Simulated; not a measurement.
**ZrH₂ (singlet): inputs that go wrong at scale of all distances = 1.000**

3 inputs are run for ZrH₂ (singlet) as typed; the log has to tell whether the result can be used and what must change.

Program: an electronic-structure code, Gaussian basis. Level of theory: the settings change from run to run. These are calculated values, not measurements.

15 further runs of the same task are left out: 4 for a known fault of the program, 10 that didn't finish, 1 set aside as unsound or not needed.

### 1 The system

The geometry derives from a PBE0/def2-TZVP stationary point (not a proven minimum). All distances are scaled together. No spin-orbit coupling is included. Elements past krypton take def2 core potentials.

3 atoms, charge 0, spin multiplicity 1.

Atoms are counted from 1 here; the program's logs count them from 0.

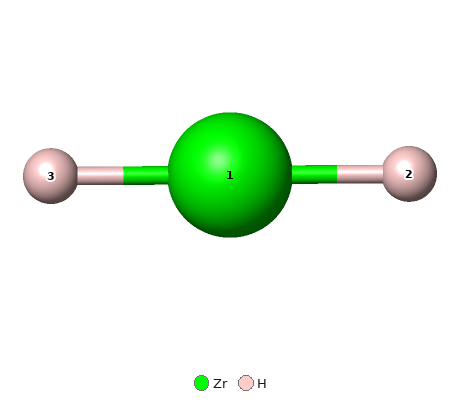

The geometry (zirconium green, hydrogen pink); atoms are numbered from 1 in the order of the file.

### 2 Try 1

Input file in.yaml:

```yaml
crystal:
  periodic: [false, false, false]
  atoms:
    - {symbol: Zr, position_ang: [0.000000, 0.000000, 0.000000]}
    - {symbol: H, position_ang: [0.000000, 0.000000, -1.928800]}
    - {symbol: H, position_ang: [0.000000, 0.000000, 1.928800]}
basis:
  gaussian: {orbitals: def2-SVP}
magnetization: {spin_polarized: true, initial_magnetization: 1}
hamiltonian: {xc: {name: B3LYP}}
correlation: {method: ccsdt, electrons: outside_noble_gas}
output: {forces: true}
```

On the command line:

```sh
$ dft run in.yaml --threads 1 --pin off --events-out ev --progress --plain --max-ram 2393MiB
```

Log:

```text
Error: a molecule whose nuclei and cores have a total charge of 14 cannot have a net charge of 0 together with 1 unpaired electrons
```

It took 0.03 s on 1 thread of Arm Neoverse V2, shared host.

Diagnosis: The run was refused. The number of unpaired electrons doesn't fit the electron count. Fix: make charge and initial_magnetization agree.

### 3 Try 2

Input file in.yaml:

```yaml
crystal:
  periodic: [false, false, false]
  atoms:
    - {symbol: Zr, position_ang: [0.000000, 0.000000, 0.000000]}
    - {symbol: H, position_ang: [0.000000, 0.000000, -1.928800]}
    - {symbol: H, position_ang: [0.000000, 0.000000, 1.928800]}
basis:
  gaussian: {orbitals: def2-SVPD}
magnetization: {spin_polarized: false}
correlation: {method: ccsdtqp, electrons: outside_noble_gas}
```

The command is unchanged.

Log:

```text
Error: YAML parse error: error: line 10 column 23: unknown variant `ccsdtqp`, expected one of mp2, rpa, ccsd, ccsd_t, bccd, bccd_t, ccsdt, ccsdt_q, ccsdt_q_b, ccsdtq, fci, sc_nevpt2, fic_nevpt4_sd, fic_mrcisd_q, fic_mrcisd_q_relaxed
  --> <input>:10:23
   |
 8 |   gaussian: {orbitals: def2-SVPD}
 9 | magnetization: {spin_polarized: false}
10 | correlation: {method: ccsdtqp, electrons: outside_noble_gas}
   |                       ^ unknown variant `ccsdtqp`, expected one of mp2, rpa, ccsd, ccsd_t, bccd, bccd_t, ccsdt, ccsdt_q, ccsdt_q_b, ccsdtq, fci, sc_nevpt2, fic_nevpt4_sd, fic_mrcisd_q, fic_mrcisd_q_relaxed
```

It took 0.03 s on 1 thread of Arm Neoverse V2, shared host.

What is wrong: The run was refused. The method's name isn't one that the program knows. To mend it, name one from the list in the message.

### 4 Try 3

Input file in.yaml:

```yaml
crystal:
  periodic: [false, false, false]
  atoms:
    - {symbol: Zr, position_ang: [0.000000, 0.000000, 0.000000]}
    - {symbol: H, position_ang: [0.000000, 0.000000, -1.928800]}
    - {symbol: H, position_ang: [0.000000, 0.000000, 1.928800]}
basis:
  gaussian: {orbitals: def2-SVP}
correlation: {method: fic_mrcisd_q, electrons: all, active_space: {window: {electrons: 2, orbitals: 2}, states: [{multiplicity: 1, irrep: 12, weights: [1]}]}}
scf: {lower_state_search: off}
```

Launched as before.

Log:

```text
Functional definition: HF
  name "HF"
  cite "Fock, Z. Phys. 61, 126 (1930) doi:10.1007/BF01340294"
  parent pbe
  exchange = exact_x
  correlation = 0
these checks for a lower state are left out or cut short: stability, starts, cluster_reference, orbital_swaps, neighbouring_geometries, increment
731 factors; integrals over basis functions are off by at most 2.3e-7 eV
mean field evaluation 1: about -1291.7769 eV, gradient 1.7e1 eV
mean field evaluation 2: about -1291.7790 eV, gradient 1.7e1 eV
mean field evaluation 4: about -1293.4087 eV, gradient 1.6e0 eV
mean field evaluation 8: about -1293.4372 eV, gradient 3.6e-2 eV
mean field -1293.43721464 eV, -47.5329409149 hartree, gradient 6.0e-6 eV, S^2 0.000000; 0 other end points of the search recorded, 0 dependent functions left out
reference -1293.43721464 eV, -47.5329409149 hartree; 7, 7 occupied and 34, 34 virtual orbitals, 731 factors
Error: the irrep 12 is not accepted for these orbitals, which take Ag, B3u, B2u, B1g, B1u, B2g, B3g, Au, or 1 to 8
```

It took 0.33 s on 1 thread of Arm Neoverse V2, shared host.

Diagnosis: The run stopped with an error. The symmetry label isn't in the molecule's group. To mend it, name an irrep that the log lists.

### 5 How the runs ended

```csv
try,level,ended,cause,time
1,CCSDT/def2-SVP,refused,the number of unpaired electrons doesn't fit the electron count,0.03 s
2,'ccsdtqp'/def2-SVPD,refused,the method's name isn't one that the program knows,0.03 s
3,"MRCISD+Q(2,2)/def2-SVP",stopped by an error,the symmetry label isn't in the molecule's group,0.33 s
```

2 refused, 1 stopped by an error.
